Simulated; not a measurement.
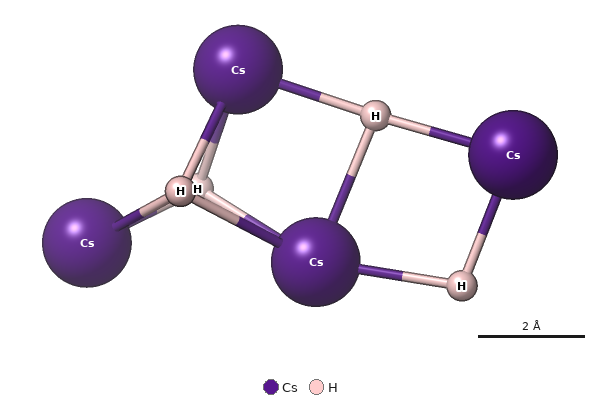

**Figure 1.** The input geometry (ball-and-stick view, seen at a tilt). Sticks mark near contacts. Bond lengths as drawn: Cs–H 2.68 to 3.23 Å.

# Cs4H4: single-point calculation

- system: Cs4H4
- method: RKS SPW92 (LDA)/def2-TZVP

The geometry comes from this level: PBE0-D4/def2-TZVP.

Input file:
```yaml
crystal:
  periodic: [false, false, false]
  atoms:
    - {symbol: Cs, position_ang: [2.221641, -0.800467, 3.502281]}
    - {symbol: Cs, position_ang: [-1.822934, 0.914600, -3.608397]}
    - {symbol: Cs, position_ang: [-2.215566, -1.198957, 0.217020]}
    - {symbol: Cs, position_ang: [1.129988, 0.825888, -0.350945]}
    - {symbol: H, position_ang: [-1.969923, 1.490865, -0.950238]}
    - {symbol: H, position_ang: [3.236269, 0.762412, 1.576386]}
    - {symbol: H, position_ang: [0.010264, -0.903183, 1.853857]}
    - {symbol: H, position_ang: [-0.589747, -1.091158, -2.239974]}
basis:
  gaussian: {orbitals: def2-TZVP, initial_orbitals: start.molden}
hamiltonian: {xc: lda}
scf: {omitted_lower_state_checks: [starts]}
output: {orbitals: {seedname: orbitals}}
```

Launch command:
```bash
dft run in.yaml --threads 4 --pin off --events-out ev --progress --plain --max-ram 3916MiB
```

Output:
```
Functional definition: SPW92
  name "SPW92"
  cite "Dirac, Proc. Camb. Phil. Soc. 26, 376 (1930) doi:10.1017/S0305004100016108"
  cite "Slater, Phys. Rev. 81, 385 (1951) doi:10.1103/PhysRev.81.385"
  cite "Perdew & Wang, Phys. Rev. B 45, 13244 (1992) doi:10.1103/PhysRevB.45.13244"
  exchange = slater_x
  correlation = pw_c
these checks for a lower state are left out or cut short: starts
1448 factors; their error is unknown
mean field evaluation 1: about -2248.4078 eV, gradient 5.0e0 eV
mean field evaluation 2: about -2248.6016 eV, gradient 1.7e-1 eV
mean field evaluation 4: about -2248.5906 eV, gradient 1.5e-4 eV
mean field -2248.59057609 eV, -82.6341795217 hartree, gradient 1.5e-5 eV, S^2 0.000000; 0 other end points of the search recorded, 0 dependent functions left out
reference -2248.59066467 eV, -82.6341827772 hartree; 20, 20 occupied and 120, 120 virtual orbitals, 1448 factors
Total energy: -2248.59066467 eV, -82.6341827772 hartree
Checks for a lower state left out: starts
```

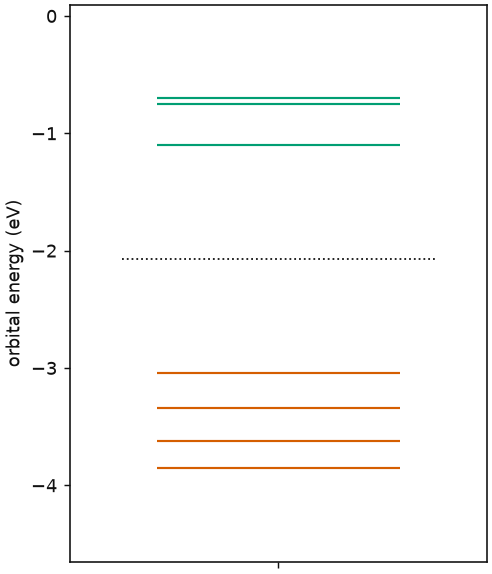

**Figure 2.** Orbital energies near the frontier; the dotted line parts filled from empty levels, and levels within 0.02 eV of each other stand side by side. Highest filled −3.04 eV, lowest empty −1.10 eV, 1.94 eV apart.

Key numbers:

| quantity | value |
| --- | --- |
| outcome | converged |
| total energy | −2248.5907 eV |
| SCF solution under orbital rotations | stable |
| HOMO | −3.04 eV |
| LUMO | −1.10 eV |
| hardware | 4 threads of Arm Neoverse V1, 23 GiB of memory available, shared host |
| wall time | 1.7 s (CPU time 5.9 s) |
| peak memory | 0.32 GiB |
